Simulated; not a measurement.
Run report: EuCd2Sb2, single-point calculation (part 1 of 2)

The run: single-point calculation of EuCd2Sb2 (P-3m1, 5 atoms in the cell). Method and program: DFT, PBE, plane waves, PAW, spin-orbit coupling.

The structure derives from a Materials Project entry.

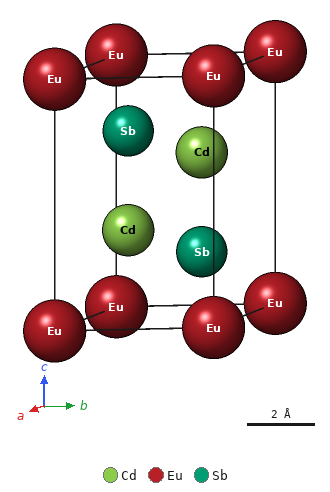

Figure 1. The structure as given in the input (spheres-only view of the cell of the calculation, seen slightly off an axis). An atom can appear more than once, as a periodic image.

**Results in brief**

```tsv
quantity	value
outcome	converged
space group (tolerance 0.01 Å)	P-3m1 (164)
electrons treated	87
free energy	−38266.3672 eV
Fermi energy	10.627 eV
net moment of the cell	6.93 μB
integrated absolute moment	7.09 μB
pressure	−0.02 GPa
largest force (length of the vector)	0.008 eV/Å
hardware	4 threads of Arm Neoverse V2, 24 GiB of memory available, shared host
wall time	2.3 min (CPU time 9.3 min)
peak memory	2 GiB
```

Settings chosen away from the usual ones: scf.convergence.dr2_threshold = 1e-09, scf.n_extra_bands = 4, scf.mixing.algorithm = "broyden", scf.mixing.beta = 0.5, scf.mixing.ndim = 16. Warnings of the run: the SCF threshold is looser than advised for the printed stress.

**Input file**
```yaml
crystal:
  lattice:
    - [4.788043318103, 2.88674196105e-11, 0.0]
    - [-2.394021659076, 4.146567147883, 0.0]
    - [0.0, 0.0, 7.6237276655]
  atoms:
    - { symbol: Cd, position: [0.6666666666667, 0.3333333333333, 0.3636592224] }
    - { symbol: Cd, position: [0.3333333333333, 0.6666666666667, 0.6363407776] }
    - { symbol: Eu, position: [0.0, 0.0, 0.0], spin: 7.0, spin_axis: [0.0, 0.0, 1.0] }
    - { symbol: Sb, position: [0.6666666666667, 0.3333333333333, 0.7582650534] }
    - { symbol: Sb, position: [0.3333333333333, 0.6666666666667, 0.2417349466] }
basis:
  ecutwfc: 420
  ecutrho_ratio: 4
kpoints:
  mp_grid: { grid: [8, 8, 4] }
hamiltonian:
  xc: pbe
scf:
  occupations: { method: gaussian, width: 0.05 }
  convergence: { dr2_threshold: 1.0e-09 }
  n_extra_bands: 4
  mixing: { algorithm: broyden, beta: 0.5, ndim: 16 }
output:
  forces: true
  stress: true
  write_density: true
  write_potential: true
  elf: true
  volumetric_format: npy
magnetization:
  noncollinear: true
  spin_orbit: true
```

Launched with:
```bash
dft run input.yaml --threads 4 --pin off --max-ram 7168MiB --backend cpu --events-out ev --progress --plain --runs-dir out
```

**The program's output**
```
Warning: output.stress: scf.convergence.dr2_threshold = 1e-9 eV is looser than the 5e-10 eV advised for a printed stress (1e-10 eV for each atom of the cell: 5). What an SCF threshold leaves in a stress goes as its square root, and in the free energy as the threshold itself, and one threshold admits the most on a small cell: of the crystals measured, under no hybrid functional and no lock of the moments, on runs that ended without the residual-converged pass, on stresses that held no estimate of that error, the worst erred by over 100 MPa in a component at 1e-7 eV an atom and by under 5 at 1e-10. Set scf.convergence.dr2_threshold to 5e-10 eV or tighter. The threshold is an SCF's pass mark: one that does not reach it within its budget of iterations ends unconverged, or closes short of it on a stop that the run arms, and scf.convergence.dr2_threshold's page says what that costs each kind of run
scf.n_extra_bands = 4 over 87 filled bands (N_el = 87.0): the run solves 91 bands
Engine: dft, aarch64-unknown-linux-gnu
Pseudopotentials: kind: paw_fr
Pseudopotential: Cd, paw_fr, valence charge 20, recommended cutoff 420 eV (normal), Cd.paw#standard-fr
Pseudopotential: Eu, paw_fr, valence charge 17, recommended cutoff 420 eV (normal), Eu.paw#standard-fr
Pseudopotential: Sb, paw_fr, valence charge 15, recommended cutoff 420 eV (normal), Sb.paw#standard-fr
Functional definition: PBE
  parameter kappa = 0.804
  parameter beta = 0.06672455060314922
  exchange = pbe_x(kappa = kappa, mu = beta*pi^2/3)
  correlation = pbe_c(beta = beta)
Crystal: 5 atoms, lattice volume = 151.361 Å³
Basis set: ecut = 420 eV, 2929 PW (Γ), exchange–correlation on 72×72×108 points (8 copies of the dense FFT grid, shifted against one another)
Bands: 91, of which v1, the nominal top of the filled ones, is band 87 counted from 1 (86 counted from 0)
Symmetry: 6 space group operations + 6 with time reversal
Magnetic group: BNS 164.89 (UNI 1319), of the structure as read, at distance tolerance 5.3e-5 Å
k-points: 35 of 256 (time reversal used)
Projection manifold: j_resolved (fully-relativistic pseudo-atomic orbitals)
Non-local potential: Cd, projectors of the file, l = 0: 3, l = 1: 4, l = 2: 4, l = 3: 2
Non-local potential: Eu, projectors of the file, l = 0: 3, l = 1: 4, l = 2: 4, l = 3: 6
Non-local potential: Sb, projectors of the file, l = 0: 2, l = 1: 4, l = 2: 4, l = 3: 4
PAW form: soft (Blöchl's): semilocal exchange-correlation on the pseudo side does not see the compensation charge
PAW one-centre angular grid: Cd, 590 points (default); XC on 64 Gauss nodes
PAW one-centre angular grid: Eu, 590 points (default); XC on 64 Gauss nodes
PAW one-centre angular grid: Sb, 590 points (default); XC on 96 Gauss nodes
Initial density: superposition of atomic densities (chi_scale 0.1, normalization cell)
Starting moments: Σ|m| = 7 μB on 1 of 5 sites
Initial wavefunctions: pseudopotential atomic-orbital guess
Functional: x = pbe(κ = 0.804, μ = 0.2195149727645171), c = pbe(β = 0.06672455060314922)
SCF iter   1: F=—  HF=-38265.695344 eV  |F-HF|=—  |Δ(HF+E_count)|=         —  Δρ=2.78e-1  dr2=9.45e0  dr2_m=2.68e1  ethr=3.10e-3  |M|=6.89e0 ∫|m|=7.39e0 μB  |m|>n=0.0e0 m-floor=0.0e0 τ_xc=6.3e-15 mc-row=0.0e0  β_m=1.00  ⟨swp⟩=6.1  Hψ=14931  notcnv=0
preconditioner: auto → Resta (q_TF=auto, 2.488 Å⁻¹)  ε∞=11.2  [insulator: Δε(μ)=0.122 eV  Ē_g=6.405 eV  σ=0.050 eV  W_gap=0.88  n_scr=36 (ndim 16)  ℏωp=20.5 eV  f_vac=0.036  D(μ)=0.52/eV (n_scr^D=0)  ε∞_Penn≈11.2]
spin=Noncollinear: Resta preconditioning applied to the charge; magnetization (m_x, m_y, m_z) channels mix plain (no charge-response kernel on spin).
SCF iter   2: F=—  HF=-38263.166866 eV  |F-HF|=—  |Δ(HF+E_count)|=    2.53e0  Δρ=4.73e-2  dr2=3.21e0  dr2_m=7.61e-2  ethr=3.10e-3  |M|=6.62e0 ∫|m|=6.77e0 μB  |m|>n=3.3e-4 m-floor=3.4e-4 τ_xc=1.0e-3 mc-row=3.4e-4  β_m=0.50  ⟨swp⟩=4.0  Hψ=9339  notcnv=0  κ⁻¹=1.0e0(r=1)
preconditioner: auto → Kerker (q_TF=auto, 2.488 Å⁻¹)  [metal: Δε(μ)=0.004 eV  Ē_g=7.751 eV  σ=0.050 eV  W_gap=0.05  n_scr=36 (ndim 16)  ℏωp=20.7 eV  f_vac=0.038  D(μ)=8.73/eV (n_scr^D=96)]
spin=Noncollinear: Kerker preconditioning applied to the charge; magnetization (m_x, m_y, m_z) channels mix plain (no charge-response kernel on spin).
SCF iter   3: F=—  HF=-38266.050911 eV  |F-HF|=—  |Δ(HF+E_count)|=    2.88e0  Δρ=5.02e-2  dr2=2.76e0  dr2_m=8.75e-1  ethr=3.10e-3  |M|=6.94e0 ∫|m|=7.22e0 μB  |m|>n=0.0e0 m-floor=0.0e0 τ_xc=9.8e-4 mc-row=0.0e0  β_m=1.00  ⟨swp⟩=3.7  Hψ=6778  notcnv=0  κ⁻¹=1.7e-2(r=2)
SCF iter   4: F=—  HF=-38266.111269 eV  |F-HF|=—  |Δ(HF+E_count)|=   6.04e-2  Δρ=1.03e-2  dr2=2.10e-1  dr2_m=3.18e-2  ethr=3.10e-3  |M|=6.93e0 ∫|m|=7.11e0 μB  |m|>n=0.0e0 m-floor=0.0e0 τ_xc=9.0e-4 mc-row=0.0e0  β_m=1.00  ⟨swp⟩=3.0  Hψ=7342  notcnv=0  κ⁻¹=1.4e-3(r=3)
SCF iter   5: F=—  HF=-38266.295699 eV  |F-HF|=—  |Δ(HF+E_count)|=   1.84e-1  Δρ=2.47e-3  dr2=1.52e-2  dr2_m=6.96e-4  ethr=2.41e-4  |M|=6.93e0 ∫|m|=7.08e0 μB  |m|>n=0.0e0 m-floor=0.0e0 τ_xc=7.8e-4 mc-row=0.0e0  β_m=1.00  ⟨swp⟩=3.2  Hψ=6812  notcnv=0  κ⁻¹=2.1e-4(r=4)
SCF iter   6: F=—  HF=-38266.349922 eV  |F-HF|=—  |Δ(HF+E_count)|=   5.42e-2  Δρ=2.94e-3  dr2=1.21e-2  dr2_m=3.01e-3  ethr=1.74e-5  |M|=6.92e0 ∫|m|=7.06e0 μB  |m|>n=0.0e0 m-floor=0.0e0 τ_xc=7.2e-4 mc-row=0.0e0  β_m=2.00  ⟨swp⟩=2.4  Hψ=5910  notcnv=0
Mixer restart at iter 6: flushing history
spin-set hold released at iteration 6 (site moments contracting): the magnetisation degrees of freedom join the quasi-Newton model from the next iteration; the mixer history was flushed
SCF iter   7: F=—  HF=-38266.367501 eV  |F-HF|=—  |Δ(HF+E_count)|=   1.76e-2  Δρ=6.17e-3  dr2=1.14e-2  dr2_m=1.32e-2  ethr=1.39e-5  |M|=6.93e0 ∫|m|=7.10e0 μB  |m|>n=0.0e0 m-floor=0.0e0 τ_xc=7.0e-4 mc-row=0.0e0  β_m=2.00  ⟨swp⟩=2.4  Hψ=5889  notcnv=0  κ⁻¹=1.0e0(r=1)
SCF iter   8: F=—  HF=-38266.362445 eV  |F-HF|=—  |Δ(HF+E_count)|=   5.06e-3  Δρ=1.27e-3  dr2=2.35e-3  dr2_m=5.62e-4  ethr=1.32e-5  |M|=6.93e0 ∫|m|=7.08e0 μB  |m|>n=0.0e0 m-floor=0.0e0 τ_xc=6.9e-4 mc-row=0.0e0  β_m=2.00  ⟨swp⟩=2.1  Hψ=6469  notcnv=0  κ⁻¹=6.4e-3(r=2)
SCF iter   9: F=—  HF=-38266.366309 eV  |F-HF|=—  |Δ(HF+E_count)|=   3.86e-3  Δρ=9.29e-4  dr2=1.93e-3  dr2_m=1.46e-4  ethr=2.70e-6  |M|=6.93e0 ∫|m|=7.08e0 μB  |m|>n=0.0e0 m-floor=0.0e0 τ_xc=6.6e-4 mc-row=0.0e0  β_m=2.00  ⟨swp⟩=2.0  Hψ=4838  notcnv=0  κ⁻¹=3.3e-3(r=3)
SCF iter  10: F=—  HF=-38266.365567 eV  |F-HF|=—  |Δ(HF+E_count)|=   7.41e-4  Δρ=1.03e-3  dr2=1.79e-3  dr2_m=3.70e-4  ethr=2.22e-6  |M|=6.93e0 ∫|m|=7.09e0 μB  |m|>n=0.0e0 m-floor=0.0e0 τ_xc=6.5e-4 mc-row=0.0e0  β_m=2.00  ⟨swp⟩=2.1  Hψ=5903  notcnv=0  κ⁻¹=4.5e-4(r=4)
SCF iter  11: F=—  HF=-38266.366753 eV  |F-HF|=—  |Δ(HF+E_count)|=   1.19e-3  Δρ=8.24e-4  dr2=1.01e-3  dr2_m=2.36e-4  ethr=2.05e-6  |M|=6.93e0 ∫|m|=7.09e0 μB  |m|>n=0.0e0 m-floor=0.0e0 τ_xc=6.5e-4 mc-row=0.0e0  β_m=2.00  ⟨swp⟩=2.0  Hψ=4632  notcnv=0  κ⁻¹=3.9e-4(r=5)
SCF iter  12: F=—  HF=-38266.367087 eV  |F-HF|=—  |Δ(HF+E_count)|=   3.33e-4  Δρ=4.96e-4  dr2=4.29e-4  dr2_m=8.54e-5  ethr=1.16e-6  |M|=6.93e0 ∫|m|=7.08e0 μB  |m|>n=0.0e0 m-floor=0.0e0 τ_xc=6.5e-4 mc-row=0.0e0  β_m=2.00  ⟨swp⟩=2.0  Hψ=4315  notcnv=0  κ⁻¹=1.3e-4(r=6)
SCF iter  13: F=—  HF=-38266.366829 eV  |F-HF|=—  |Δ(HF+E_count)|=   2.57e-4  Δρ=4.30e-4  dr2=2.22e-4  dr2_m=6.16e-5  ethr=4.94e-7  |M|=6.93e0 ∫|m|=7.08e0 μB  |m|>n=0.0e0 m-floor=0.0e0 τ_xc=6.5e-4 mc-row=0.0e0  β_m=2.00  ⟨swp⟩=2.1  Hψ=5752  notcnv=0  κ⁻¹=2.4e-5(r=7)
SCF iter  14: F=—  HF=-38266.367133 eV  |F-HF|=—  |Δ(HF+E_count)|=   3.03e-4  Δρ=2.14e-4  dr2=5.80e-5  dr2_m=1.59e-5  ethr=2.55e-7  |M|=6.93e0 ∫|m|=7.08e0 μB  |m|>n=0.0e0 m-floor=0.0e0 τ_xc=6.5e-4 mc-row=0.0e0  β_m=2.00  ⟨swp⟩=2.1  Hψ=5832  notcnv=0  κ⁻¹=2.3e-5(r=8)
SCF iter  15: F=—  HF=-38266.367142 eV  |F-HF|=—  |Δ(HF+E_count)|=   9.69e-6  Δρ=1.13e-4  dr2=2.12e-5  dr2_m=4.43e-6  ethr=6.67e-8  |M|=6.93e0 ∫|m|=7.08e0 μB  |m|>n=0.0e0 m-floor=0.0e0 τ_xc=6.5e-4 mc-row=0.0e0  β_m=2.00  ⟨swp⟩=2.0  Hψ=4547  notcnv=0  κ⁻¹=3.7e-6(r=9)
SCF iter  16: F=—  HF=-38266.367135 eV  |F-HF|=—  |Δ(HF+E_count)|=   7.65e-6  Δρ=2.54e-5  dr2=5.02e-7  dr2_m=2.29e-7  ethr=2.44e-8  |M|=6.93e0 ∫|m|=7.08e0 μB  |m|>n=0.0e0 m-floor=0.0e0 τ_xc=6.5e-4 mc-row=0.0e0  β_m=2.00  ⟨swp⟩=2.0  Hψ=5857  notcnv=0  κ⁻¹=2.3e-6(r=10)
SCF iter  17: F=—  HF=-38266.367152 eV  |F-HF|=—  |Δ(HF+E_count)|=   1.72e-5  Δρ=1.01e-5  dr2=1.16e-7  dr2_m=3.29e-8  ethr=5.77e-10  |M|=6.93e0 ∫|m|=7.08e0 μB  |m|>n=0.0e0 m-floor=0.0e0 τ_xc=6.5e-4 mc-row=0.0e0  β_m=2.00  ⟨swp⟩=2.8  Hψ=6302  notcnv=0  κ⁻¹=8.5e-7(r=11)
SCF iter  18: F=—  HF=-38266.367154 eV  |F-HF|=—  |Δ(HF+E_count)|=   2.08e-6  Δρ=1.96e-5  dr2=6.42e-7  dr2_m=1.24e-7  ethr=1.33e-10  |M|=6.93e0 ∫|m|=7.08e0 μB  |m|>n=0.0e0 m-floor=0.0e0 τ_xc=6.5e-4 mc-row=0.0e0  β_m=2.00  ⟨swp⟩=2.4  Hψ=6187  notcnv=0  κ⁻¹=2.8e-7(r=12)
SCF iter  19: F=—  HF=-38266.367154 eV  |F-HF|=—  |Δ(HF+E_count)|=   3.51e-7  Δρ=1.28e-5  dr2=1.58e-7  dr2_m=5.68e-8  ethr=1.33e-10  |M|=6.93e0 ∫|m|=7.08e0 μB  |m|>n=0.0e0 m-floor=0.0e0 τ_xc=6.5e-4 mc-row=0.0e0  β_m=2.00  ⟨swp⟩=2.1  Hψ=5720  notcnv=0  κ⁻¹=1.5e-7(r=13)
SCF iter  20: F=—  HF=-38266.367154 eV  |F-HF|=—  |Δ(HF+E_count)|=   1.34e-7  Δρ=5.54e-6  dr2=2.48e-8  dr2_m=1.06e-8  ethr=1.33e-10  |M|=6.93e0 ∫|m|=7.08e0 μB  |m|>n=0.0e0 m-floor=0.0e0 τ_xc=6.5e-4 mc-row=0.0e0  β_m=2.00  ⟨swp⟩=2.0  Hψ=5566  notcnv=0  κ⁻¹=8.2e-9(r=14)
SCF iter  21: F=—  HF=-38266.367154 eV  |F-HF|=—  |Δ(HF+E_count)|=   2.39e-7  Δρ=1.51e-6  dr2=1.69e-9  dr2_m=7.96e-10  ethr=2.85e-11  |M|=6.93e0 ∫|m|=7.08e0 μB  |m|>n=0.0e0 m-floor=0.0e0 τ_xc=6.5e-4 mc-row=0.0e0  β_m=2.00  ⟨swp⟩=2.2  Hψ=5929  notcnv=0  κ⁻¹=6.6e-9(r=15)
SCF iter  22: F=—  HF=-38266.367154 eV  |F-HF|=—  |Δ(HF+E_count)|=   4.77e-8  Δρ=1.44e-6  dr2=2.46e-9  dr2_m=7.19e-10  ethr=1.15e-12  |M|=6.93e0 ∫|m|=7.08e0 μB  |m|>n=0.0e0 m-floor=0.0e0 τ_xc=6.5e-4 mc-row=0.0e0  β_m=2.00  ⟨swp⟩=10.3  Hψ=27151  notcnv=0  κ⁻¹=6.8e-10(r=16)
SCF iter  23: F=—  HF=-38266.367154 eV  |F-HF|=—  |Δ(HF+E_count)|=   1.06e-9  Δρ=7.00e-7  dr2=4.94e-10  dr2_m=1.71e-10  ethr=1.15e-12  |M|=6.93e0 ∫|m|=7.08e0 μB  |m|>n=0.0e0 m-floor=0.0e0 τ_xc=6.5e-4 mc-row=0.0e0  β_m=2.00  ⟨swp⟩=6.3  Hψ=21880  notcnv=0  κ⁻¹=1.8e-9(r=16)
SCF iter  24: F=—  HF=-38266.367154 eV  |F-HF|=—  |Δ(HF+E_count)|=  5.82e-10  Δρ=4.09e-7  dr2=1.06e-10  dr2_m=5.86e-11  ethr=1.00e-12  |M|=6.93e0 ∫|m|=7.08e0 μB  |m|>n=0.0e0 m-floor=0.0e0 τ_xc=6.5e-4 mc-row=0.0e0  β_m=2.00  ⟨swp⟩=7.0  Hψ=19720  notcnv=0  κ⁻¹=9.0e-10(r=16)
SCF iter  25: F=-38266.367154 eV  HF=-38266.367154 eV  |F-HF|=3.64e-10  |Δ(HF+E_count)|=   2.53e-9  Δρ=1.00e-7  dr2=1.68e-11  dr2_m=1.89e-12  ethr=1.00e-12  |M|=6.93e0 ∫|m|=7.08e0 μB  |m|>n=0.0e0 m-floor=0.0e0 τ_xc=6.5e-4 mc-row=0.0e0  ⟨swp⟩=7.1  Hψ=20318  notcnv=0
SCF 1 converged in 25 iterations: F = -38266.367154 eV  dr2 = 1.68e-11
  greatest PAW one-centre occupation: 1.000 electrons in one spin orbital (limit 2), on the Cd atom at site 1 (counted from 0), in its partial waves of l = 0
```

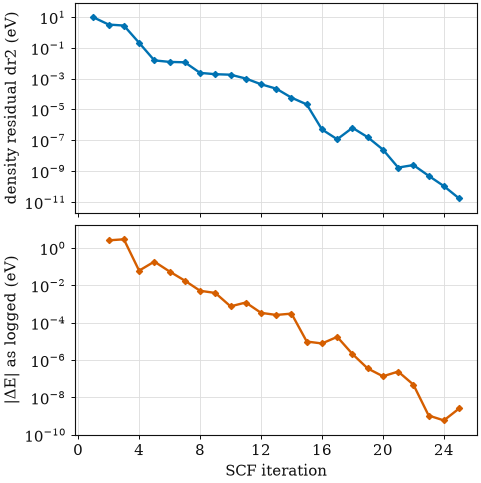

Figure 2. Convergence of the self-consistent field: density residual dr2 and size of the energy change against the SCF iteration. The residual comes down, with one marked jump up, by a factor of about 6, at step 18.

```
SCF converged after 25 iterations
Stability not checked: this state was not tested for a lower state beside it, because the mixer in use, unlike msr1, does not test its closes by its own steps (another_mixer; see scf.mixing.algorithm and scf.lower_state_search)
Magnetization: |M| = 6.9293 μB,  M = (-0.0000, -0.0000, +6.9293) μB
Absolute magnetization: 7.0870 μB (∫|m|, with the PAW one-centre terms)
  site 0: m = (-0.0000, +0.0000, +0.0017) μB, |m| = 0.0017 μB  (R = 1.20 Å)
  site 1: m = (-0.0000, +0.0000, +0.0017) μB, |m| = 0.0017 μB  (R = 1.20 Å)
  site 2: m = (-0.0000, -0.0000, +6.8009) μB, |m| = 6.8009 μB  (R = 1.37 Å)
  site 3: m = (-0.0000, +0.0000, -0.0216) μB, |m| = 0.0216 μB  (R = 1.20 Å)
  site 4: m = (-0.0000, -0.0000, -0.0216) μB, |m| = 0.0216 μB  (R = 1.20 Å)
Free energy (F): -38266.367154 eV
Harris-Foulkes:  -38266.367154 eV  (|F-HF|=3.64e-10)
Internal energy: -38266.364796 eV  (E = F + TS)
E sigma→0 (E₀):  -38266.365975 eV
Entropy (-TS):   -0.002358 eV (-0.472 meV/atom)
Fermi energy:    10.626935 eV
--- Per-component energies (eV) ---
  E_band       = -1293.411535
  E_kinetic    = 1776.105745
  E_local      = -12694.768912  (includes V_loc(G=0)·N_el)
  E_nonlocal   = 1264.331581
  E_hartree    = 5747.918599
  E_xc         = -808.255871
  E_vxc        = -839.506634  (∫ρ·V_xc dr)
  E_paw        = -23725.275531  (= ΣΔE_a)
  E_vpaw       = -2295.410390  (= ΣTr[D̂ρ^β])
  E_aug_tail   = 0.000023  (compensation charges beyond the density's cutoff)
  E_ewald      = -9826.420431
  E_smearing   = -0.002358  (= −TS)
  E_closure    = 0.000000  (closes the sum)
  Σ components = -38266.367154   (vs F -38266.367154, Δ=0.00e0)
--- Forces (eV/Å), atoms counted from 1 ---
  atom   1  Cd    -0.00000000     0.00000000     0.00335769
  atom   2  Cd    -0.00000000    -0.00000000    -0.00335769
  atom   3  Eu     0.00000000     0.00000000     0.00000000
  atom   4  Sb    -0.00000000     0.00000000    -0.00761620
  atom   5  Sb     0.00000000    -0.00000000     0.00761620
  max |Σ_I F_I| component: 9.25e-18 eV/Å
```
